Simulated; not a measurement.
## Band gap of Te2Mo (layers cut from the bulk crystal) from density functionals to GW

Aim: the gap of Te2Mo (layers cut from the bulk crystal) at several levels of theory on one structure, with the time that each takes.

Program: an electronic-structure code. Level of theory: density functionals, hybrids and G0W0, plane waves, PAW. Results are calculated unless marked as measured.

## (1) Set-up

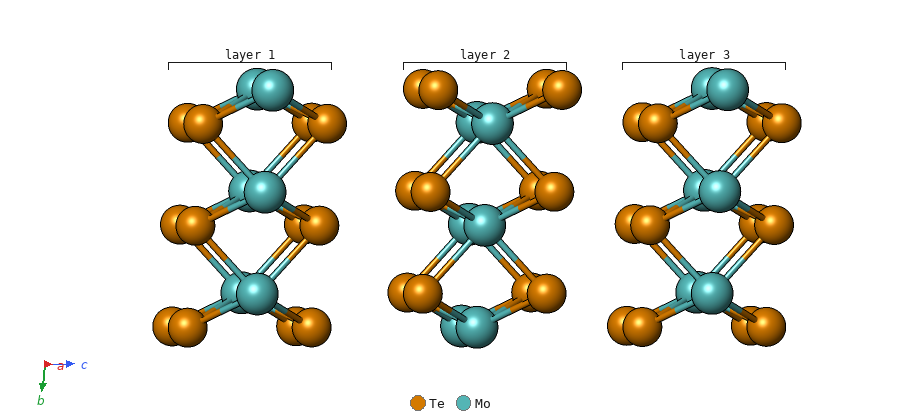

The starting structure, seen from the side, with the c axis across the page (tellurium orange, molybdenum teal). 2×3×1 cells are drawn.

The cell holds 9 atoms: 6 Te and 3 Mo. Its edges and angles: a = 3.437 Å, b = 3.437 Å, c = 57.100 Å, α = 90.0°, β = 90.0°, γ = 120.0°. It derives from Te2Mo. Regions: layer 1, 3 atoms (2 Te and 1 Mo); layer 2, 3 atoms (2 Te and 1 Mo); layer 3, 3 atoms (2 Te and 1 Mo). Vacuum lies along c.

As a file:

```cif
data_structure
_symmetry_space_group_name_H-M 'P 1'
_symmetry_Int_Tables_number 1
_cell_length_a 3.4374
_cell_length_b 3.4374
_cell_length_c 57.1000
_cell_angle_alpha 90.000
_cell_angle_beta 90.000
_cell_angle_gamma 120.000
_cell_volume 584.29
loop_
_atom_site_label
_atom_site_type_symbol
_atom_site_fract_x
_atom_site_fract_y
_atom_site_fract_z
_atom_site_occupancy
Te1 Te 0.33333 0.66667 0.35146 1
Mo2 Mo 0.66667 0.33333 0.38325 1
Te3 Te 0.33333 0.66667 0.41510 1
Te4 Te 0.66667 0.33333 0.46822 1
Mo5 Mo 0.33333 0.66667 0.50000 1
Te6 Te 0.66667 0.33333 0.53178 1
Te7 Te 0.33333 0.66667 0.58490 1
Mo8 Mo 0.66667 0.33333 0.61675 1
Te9 Te 0.33333 0.66667 0.64854 1
```

The structure was relaxed with PBEsol-D3(BJ). At the settings of the band run the largest force is still 0.12 eV/Å. The runs that relaxed it are not among those shown. Spin-orbit coupling is left out unless a step names it. The default PAW set here is soft_2. Its files were made with PBE. The Coulomb interaction is cut off across the vacuum.

## (2) PBEsol on the 6×6×1 mesh

Levels along a band path and on the mesh show where this functional puts the band edges.

This step: DFT, PBEsol, plane waves, PAW.

The input, input.yaml:

```yaml
crystal:
  lattice:
    - [3.4374183584, 0.0, 0.0]
    - [-1.7187091792, 2.9768916218, 0.0]
    - [0.0, 0.0, 57.1]
  atoms:
    - { symbol: Te, position: [0.3333333333, 0.6666666667, 0.351464236] }
    - { symbol: Mo, position: [0.6666666667, 0.3333333333, 0.3832459711] }
    - { symbol: Te, position: [0.3333333333, 0.6666666667, 0.4150962084] }
    - { symbol: Te, position: [0.6666666667, 0.3333333333, 0.4682248637] }
    - { symbol: Mo, position: [0.3333333333, 0.6666666667, 0.5] }
    - { symbol: Te, position: [0.6666666667, 0.3333333333, 0.5317751363] }
    - { symbol: Te, position: [0.3333333333, 0.6666666667, 0.5849037916] }
    - { symbol: Mo, position: [0.6666666667, 0.3333333333, 0.6167540289] }
    - { symbol: Te, position: [0.3333333333, 0.6666666667, 0.648535764] }
  periodic: [true, true, false]
kpoints:
  mp_grid: { grid: [6, 6, 1] }
  band_path:
    path:
      - [0, 0, 0]
      - [0.5, 0, 0]
      - [0.3333333333333, 0.3333333333333, 0]
      - [0, 0, 0]
    npoints: 6
hamiltonian:
  xc: pbesol
scf:
  occupations: { method: fermi_dirac, width: 0.02 }
  n_extra_bands: 7
output:
  eigenvalues: true
  forces: true
  stress: true
```

The run is started by

```bash
$ dft run input.yaml --threads 32 --pin off --max-ram 129024MiB --backend cuda --events-out ev --progress --plain --runs-dir out --devices 1 --max-vram 157GiB  # rebuilt from the run's record
```

Numbers of over 12 decimals in the logs are rounded to 6 here.

The log of the run:

```text
scf.n_extra_bands = 7 over 69 filled bands (N_el = 138.0): the run solves 76 bands
GPUs: using 1 of 1 available (devices: 1).
Engine: dft, aarch64-unknown-linux-gnu
Pseudopotentials: kind: paw
Pseudopotential: Te, paw, valence charge 16, recommended cutoff 420 eV (normal), Te.paw
Pseudopotential: Mo, paw, valence charge 14, recommended cutoff 420 eV (normal), Mo.paw
Functional definition: PBEsol
  exchange = pbesol_x
  correlation = pbesol_c
device memory: the entry about to start is reckoned to put 13.9 GiB on a device that reports 182.5 GiB free (of which the cap on the GPU budget leaves the run 157.0 GiB)
GPU FFT provider: cuFFT
GPU libraries: cuBLAS 13.8.1, cuFFT 12.4.0, cuSOLVER 12.3.2
GPU matrix products: emulated (plane waves: as basis.precision tells), large ones in fixed point in workspaces of 1.00 GiB
Crystal: 9 atoms, lattice volume = 584.294 Å³
Basis set: ecut = 420 eV, 11351 PW (Γ), exchange–correlation on 48×48×768 points (8 copies of the dense FFT grid, shifted against one another)
Bands: 76, of which v1, the nominal top of the filled ones, is band 69 counted from 1 (68 counted from 0)
Symmetry: 12 space group operations
Space group: P-6m2 (ITA 187), of the structure as read, at distance tolerance 8.4e-5 Å
k-points: 7 of 36 (time reversal used)
Non-local potential: Te, projectors of the file, l = 0: 2, l = 1: 2, l = 2: 2, l = 3: 2
Non-local potential: Mo, projectors of the file, l = 0: 3, l = 1: 2, l = 2: 2, l = 3: 1
PAW form: soft (Blöchl's): semilocal exchange-correlation on the pseudo side does not see the compensation charge
PAW frozen core: Te, regenerated for the run's functional, and the local potential with it (the file was generated under x = pbe(κ = 0.804, μ = 0.219515), c = pbe(β = 0.066725))
PAW frozen core: Mo, regenerated for the run's functional, and the local potential with it (the file was generated under x = pbe(κ = 0.804, μ = 0.219515), c = pbe(β = 0.066725))
PAW one-centre angular grid: Te, 590 points (default); XC on 64 Gauss nodes
PAW one-centre angular grid: Mo, 590 points (default); XC on 64 Gauss nodes
Initial density: superposition of atomic densities (neutral atoms: chi_scale 0, normalization atom), corrected by the library's trained network
Initial wavefunctions: pseudopotential atomic-orbital guess
GPU buffer pool allocated for 221184 grid points (all kernels)
GPU transforms: local potential and band sums: pruned to the plane-wave sphere, on 24×24×384
Functional: x = pbesol(κ = 0.804, μ = 0.123457), c = pbesol(β = 0.046)
SCF iter   1: F=—  HF=-56103.863412 eV  |F-HF|=—  |Δ(HF+E_count)|=         —  Δρ=3.75e-3  dr2=1.70e-1  ethr=1.77e-3  ⟨swp⟩=12.6  Hψ=3236  notcnv=0
preconditioner: auto → Resta (q_TF=auto, 2.145 Å⁻¹)  ε∞=4.1  [insulator: Δε(μ)=0.626 eV  Ē_g=6.460 eV  σ=0.020 eV  W_gap=1.00  n_scr=80 (ndim 8)  ℏωp=11.3 eV  f_vac=0.636  D(μ)=0.00/eV (n_scr^D=0)  ε∞_Penn≈4.1  vacuum switching on, ρ_ref=3.0e-3 e/Å³]
SCF iter   2: F=—  HF=-56103.864791 eV  |F-HF|=—  |Δ(HF+E_count)|=   1.38e-3  Δρ=2.42e-3  dr2=2.06e-1  ethr=1.23e-4  ⟨swp⟩=4.1  Hψ=1071  notcnv=0  defer=14
SCF iter   3: F=—  HF=-56103.853428 eV  |F-HF|=—  |Δ(HF+E_count)|=   1.14e-2  Δρ=1.31e-3  dr2=1.19e-2  ethr=1.23e-4  ⟨swp⟩=4.6  Hψ=928  notcnv=0  defer=13
SCF iter   4: F=—  HF=-56103.855722 eV  |F-HF|=—  |Δ(HF+E_count)|=   2.29e-3  Δρ=8.74e-4  dr2=1.49e-2  ethr=8.61e-6  ⟨swp⟩=3.7  Hψ=1028  notcnv=0  defer=11
SCF iter   5: F=—  HF=-56103.854860 eV  |F-HF|=—  |Δ(HF+E_count)|=   8.62e-4  Δρ=1.46e-4  dr2=1.97e-4  ethr=8.61e-6  ⟨swp⟩=3.1  Hψ=784  notcnv=0  defer=11
SCF iter   6: F=—  HF=-56103.854287 eV  |F-HF|=—  |Δ(HF+E_count)|=   5.73e-4  Δρ=5.79e-5  dr2=1.28e-4  ethr=1.42e-7  ⟨swp⟩=4.3  Hψ=1189  notcnv=0  defer=11
SCF iter   7: F=—  HF=-56103.854231 eV  |F-HF|=—  |Δ(HF+E_count)|=   5.55e-5  Δρ=4.72e-5  dr2=4.08e-5  ethr=9.27e-8  ⟨swp⟩=2.7  Hψ=736  notcnv=0  defer=11
SCF iter   8: F=—  HF=-56103.855406 eV  |F-HF|=—  |Δ(HF+E_count)|=   1.17e-3  Δρ=1.47e-5  dr2=2.80e-6  ethr=2.95e-8  ⟨swp⟩=3.0  Hψ=760  notcnv=0  defer=11
SCF iter   9: F=—  HF=-56103.855407 eV  |F-HF|=—  |Δ(HF+E_count)|=   1.43e-6  Δρ=5.81e-6  dr2=3.87e-7  ethr=2.03e-9  ⟨swp⟩=3.0  Hψ=1062  notcnv=0  defer=11
SCF iter  10: F=-56103.855407 eV  HF=-56103.855407 eV  |F-HF|=2.41e-8  |Δ(HF+E_count)|=   1.50e-7  Δρ=1.80e-6  dr2=4.39e-8  ethr=7.25e-11  ⟨swp⟩=17.1  Hψ=3311  notcnv=0
SCF 1 converged in 10 iterations: F = -56103.855407 eV  dr2 = 4.39e-8
[...]
device memory: the entry about to start is reckoned to put 15.3 GiB on a device that reports 182.5 GiB free (of which the cap on the GPU budget leaves the run 157.0 GiB)
NSCF: frozen V_eff on 19 k-points
SCF converged after 10 iterations
Free energy (F): -56103.855407 eV
Harris-Foulkes:  -56103.855407 eV  (|F-HF|=2.41e-8)
Internal energy: -56103.855407 eV  (E = F + TS)
E sigma→0 (E₀):  -56103.855407 eV
Fermi energy:    -4.255396 eV
--- Per-component energies (eV) ---
  E_band       = -4089.585082
  E_kinetic    = 2424.909362
  E_local      = -1312080.148272  (includes V_loc(G=0)·N_el)
  E_nonlocal   = -1408.322064
  E_hartree    = 655507.898035
  E_xc         = -1294.705260
  E_vxc        = -1320.117419  (∫ρ·V_xc dr)
  E_paw        = -36943.347857  (= ΣΔE_a)
  E_vpaw       = -2721.597747  (= ΣTr[D̂ρ^β])
  E_aug_tail   = -0.000977  (compensation charges beyond the density's cutoff)
  E_ewald      = 637686.984836
  E_core_change = 2.876789  (= ΣΔE_core)
  E_smearing   = -0.000000  (= −TS)
  E_closure    = -0.000000  (closes the sum)
  Σ components = -56103.855407   (vs F -56103.855407, Δ=0.00e0)
--- Forces (eV/Å), atoms counted from 1 ---
  atom   1  Te     0.00000000     0.00000000    -0.11963984
  atom   2  Mo     0.00000000    -0.00000000    -0.08808253
  atom   3  Te    -0.00000000     0.00000000    -0.04547611
  atom   4  Te     0.00000000    -0.00000000     0.00882412
  atom   5  Mo     0.00000000     0.00000000     0.00000000
  atom   6  Te     0.00000000    -0.00000000    -0.00882412
  atom   7  Te    -0.00000000     0.00000000     0.04547611
  atom   8  Mo     0.00000000    -0.00000000     0.08808253
  atom   9  Te     0.00000000     0.00000000     0.11963984
  max |Σ_I F_I| component: 4.63e-17 eV/Å
--- 2D stress c σ (N/m, compression-positive) ---
        7.268533       0.000000       0.000000
        0.000000       7.268533       0.000000
        0.000000       0.000000       0.000000
  P = ½ c Tr σ = 7.2685 N/m
--- Band table (eV; the first three rows and the last of 7) ---
[... rows of the band table ...]
  ° read free of the cell's end (the report's vacuum.weakly_bound_levels)
```

The job ended after 1.9 s (1 × NVIDIA GB200 with 32 threads of Arm Neoverse V2, shared host; peak memory 1.2 GiB; 6.6 s of CPU time).

Numbers from this step:

```yaml
filled_bands: 69
gap: 0.6275 eV
valence_top_at: k = (0.083, 0.000, 0.000)
conduction_bottom_at: k = (0.222, 0.222, 0.000)
least_direct_gap: 1.093 eV
cell_height: 57.10 Å
thickness_between_outer_atoms: 16.96 Å
ionisation_potential_top_face: 4.563 eV
electron_affinity_top_face: 3.936 eV
```

Over mesh and path the gap is 0.628 eV, from k = (0.083, 0.000, 0.000) to k = (0.222, 0.222, 0.000). The least direct gap found is 1.093 eV, at k = (0.333, 0.333, 0.000).

## (3) PBEsol+SOC on the 6×6×1 mesh

This run has two-component orbitals with spin-orbit coupling.

This step: DFT, PBEsol with spin-orbit coupling, plane waves, PAW.

input.yaml, as its differences from that of step 2:

```diff
@@ -20,7 +20,8 @@
     path:
-      - [0, 0, 0]
-      - [0.5, 0, 0]
-      - [0.3333333333333, 0.3333333333333, 0]
-      - [0, 0, 0]
-    npoints: 6
+      - [0.0, 0.0, 0.0]
+      - [0.5, 0.0, 0.0]
+      - [0.3333333333, 0.3333333333, 0.0]
+      - [0.0833333333, 0.0, 0.0]
+      - [0.2222222222, 0.2222222222, 0.0]
+    npoints: 1
 hamiltonian:
@@ -29,3 +30,6 @@
   occupations: { method: fermi_dirac, width: 0.02 }
-  n_extra_bands: 7
+  n_extra_bands: 14
+magnetization:
+  noncollinear: true
+  spin_orbit: true
 output:
```

The log of the run:

```text
[...]
GPUs: using 1 of 1 available (devices: 1).
[...]
non-collinear run that drives no moment, with spin-orbit: no starting moment large enough to seed its density (crystal.atoms[].spin), no starting occupations that ask for one, no magnetisation constraint and no magnetic field, so the semilocal B_xc is pinned to zero
[...]
GPU FFT provider: cuFFT
GPU libraries: cuBLAS 13.8.1, cuFFT 12.4.0, cuSOLVER 12.3.2
[...]
Crystal: 9 atoms, lattice volume = 584.294 Å³
Basis set: ecut = 420 eV, 11351 PW (Γ), exchange–correlation on 48×48×768 points (8 copies of the dense FFT grid, shifted against one another)
Bands: 152, of which v1, the nominal top of the filled ones, is band 138 counted from 1 (137 counted from 0)
Symmetry: 12 space group operations + 12 with time reversal
[...]
k-points: 7 of 36 (time reversal used)
[...]
E sigma→0 (E₀):  -56123.187460 eV
Fermi energy:    -4.233318 eV
[...]
--- Forces (eV/Å), atoms counted from 1 ---
  atom   1  Te    -0.00000000     0.00000000    -0.13169329
  atom   2  Mo     0.00000000    -0.00000000    -0.08845547
  atom   3  Te     0.00000000     0.00000000    -0.03394688
  atom   4  Te     0.00000000    -0.00000000    -0.00154926
  atom   5  Mo     0.00000000     0.00000000     0.00000000
  atom   6  Te     0.00000000    -0.00000000     0.00154926
  atom   7  Te     0.00000000     0.00000000     0.03394688
  atom   8  Mo     0.00000000    -0.00000000     0.08845547
  atom   9  Te    -0.00000000     0.00000000     0.13169329
  max |Σ_I F_I| component: 4.16e-17 eV/Å
--- 2D stress c σ (N/m, compression-positive) ---
        7.402606       0.000000       0.000000
       -0.000000       7.402606       0.000000
        0.000000       0.000000       0.000000
  P = ½ c Tr σ = 7.4026 N/m
--- Band table (eV; the first three rows and the last of 7) ---
[... rows of the band table ...]
  ° read free of the cell's end (the report's vacuum.weakly_bound_levels)
[key lines of the parts left out:]
SCF converged after 13 iterations
Magnetization: |M| = 0.0000 μB,  M = (+0.0000, +0.0000, +0.0000) μB
Free energy (F): -56123.187460 eV
```

Wall time 3.1 s (1 × NVIDIA GB200 with 32 threads); peak memory 1.7 GiB.

This step gave:

```
gap                             : 0.6324 eV
valence top at                  : Γ
conduction bottom at            : k = (0.222, 0.222, 0.000)
least direct gap                : 1.018 eV
cell height                     : 57.10 Å
thickness between outer atoms   : 16.96 Å
ionisation potential (top face) : 4.552 eV
electron affinity (top face)    : 3.920 eV
```

Over mesh and listed points the gap is 0.632 eV, from k = Γ to k = (0.222, 0.222, 0.000). The least direct gap found is 1.018 eV, at k = (0.333, 0.333, 0.000). PBEsol+SOC against PBEsol: 0.632 − 0.628 = +0.004 eV. Mesh, set of files and cutoff are the same, but the valence top lies at another k point, so this need not be the shift of one pair of states. The spin-orbit run sees mesh and listed points alone, so its gap is an upper bound: the coupling can move an edge off these points, the more so as this crystal has no centre of inversion, and the change over the zone, its sign included where it is small, is not known.

## (4) r2SCAN on the 6×6×1 mesh

r2SCAN is a meta-GGA: it depends on the kinetic-energy density as well as on the density and its gradient.

This step: DFT, r2SCAN, plane waves, PAW.

input.yaml, as its differences from that of step 3:

```diff
@@ -27,9 +27,6 @@
 hamiltonian:
-  xc: pbesol
+  xc: r2scan
 scf:
-  occupations: { method: fermi_dirac, width: 0.02 }
-  n_extra_bands: 14
-magnetization:
-  noncollinear: true
-  spin_orbit: true
+  occupations: { method: fixed }
+  n_extra_bands: 7
 output:
```

The log of the run:

```text
[...]
GPUs: using 1 of 1 available (devices: 1).
[...]
GPU FFT provider: cuFFT
GPU libraries: cuBLAS 13.8.1, cuFFT 12.4.0, cuSOLVER 12.3.2
[...]
Crystal: 9 atoms, lattice volume = 584.294 Å³
Basis set: ecut = 500 eV, 14909 PW (Γ), exchange–correlation on 108×108×1728 points (64 copies of the dense FFT grid, shifted against one another)
[...]
atom   9  Te    -0.00000000     0.00000000     0.28904671
  max |Σ_I F_I| component: 1.39e-17 eV/Å
--- 2D stress c σ (N/m, compression-positive) ---
       16.232250      -0.000000       0.000000
        0.000000      16.232250       0.000000
        0.000000       0.000000       0.000000
  P = ½ c Tr σ = 16.2322 N/m
--- Band table (eV; the first three rows and the last of 7) ---
[... rows of the band table ...]
  ° read free of the cell's end (the report's vacuum.weakly_bound_levels)
[key lines of the parts left out:]
SCF converged after 10 iterations
Free energy (F): -56873.791365 eV
Fermi energy:    -4.650797 eV
```

Wall time 2.1 s (1 × NVIDIA GB200 with 32 threads); peak memory 1.9 GiB.

This step gave:

* gap: 0.7727 eV
* valence top at: Γ
* conduction bottom at: k = (0.222, 0.222, 0.000)
* least direct gap: 1.223 eV
* ionisation potential (top face): 4.651 eV
* electron affinity (top face): 3.878 eV

Over mesh and listed points the gap is 0.773 eV, from k = Γ to k = (0.222, 0.222, 0.000). The least direct gap found is 1.223 eV, at k = (0.333, 0.333, 0.000). On the 6×6×1 mesh alone the same run gives 0.803 eV, so that mesh misses an edge of r2SCAN: 0.803 − 0.773 = +0.030 eV. r2SCAN against PBEsol: 0.773 − 0.628 = +0.145 eV. The runs also differ in plane-wave cutoff (420 eV and 500 eV), and the valence top lies at another k point, so how much of this comes from the functional alone is not known.

## (5) HSE06 on the 6×6×1 mesh

HSE06 mixes in a quarter of exact exchange at short range.

This step: DFT, HSE06, plane waves, PAW.

input.yaml, as its differences from that of step 4:

```diff
@@ -27,3 +27,3 @@
 hamiltonian:
-  xc: r2scan
+  xc: hse06
 scf:
@@ -33,3 +33 @@
   eigenvalues: true
-  forces: true
-  stress: true
```

The log of the run:

```text
[...]
GPUs: using 1 of 1 available (devices: 1).
[...]
davidson cushion auto → on  (no smearing: the cushion is to keep the highest requested band from converging to the state above it; pin scf.eigensolver.cushion to override)
[...]
GPU FFT provider: cuFFT
GPU libraries: cuBLAS 13.8.1, cuFFT 12.4.0, cuSOLVER 12.3.2
[...]
Crystal: 9 atoms, lattice volume = 584.294 Å³
Basis set: ecut = 420 eV, 11351 PW (Γ)
[...]
Free energy (F): -56782.387381 eV
Frozen-core exchange: fock
[...]
Internal energy: -56782.387381 eV  (E = F + TS)
E sigma→0 (E₀):  -56782.387381 eV
Fermi energy:    -4.805823 eV
[...]
--- Band table (eV; the first three rows and the last of 7) ---
[... rows of the band table ...]
  the weakly bound empty levels are not read free of the cell's end (exact_exchange)
```

The job ended after 14 s (1 × NVIDIA GB200 with 32 threads; peak memory 3.8 GiB).

Numbers from this step:

- gap: 1.026 eV
- valence top at: Γ
- conduction bottom at: k = (0.222, 0.222, 0.000)
- least direct gap: 1.518 eV
- ionisation potential (top face): 4.806 eV
- electron affinity (top face): 3.780 eV
- exact-exchange fraction: 0.25

Over mesh and listed points the gap is 1.026 eV, from k = Γ to k = (0.222, 0.222, 0.000). The least direct gap found is 1.518 eV, at k = (0.333, 0.333, 0.000). On the 6×6×1 mesh alone the same run gives 1.065 eV, so that mesh misses an edge of HSE06: 1.065 − 1.026 = +0.039 eV. HSE06 against PBEsol: 1.026 − 0.628 = +0.398 eV. Mesh, set of files and cutoff are the same, but the valence top lies at another k point, so this need not be the shift of one pair of states.

[end of part 1 of 2]

[Paths, hosts, dates, memory and timing lines, banners, echoed tables and standing remarks are left out of the program output.]

[Logs are printed without paths, hosts, clocks, repeated set-up lines and the standing remarks that a program may print on its own settings, such as how far it seeks lower states.]

[Runs of the session that timed out or met a known fault of the program may be left out.]

[Cells called generated may have been cut or substituted from an entry of the Crystallography Open Database or the Materials Project.]

[Hosts, paths, dates, database ids (printed as entryN), source tags and the programs' standing remarks are cut or masked in the printed files.]
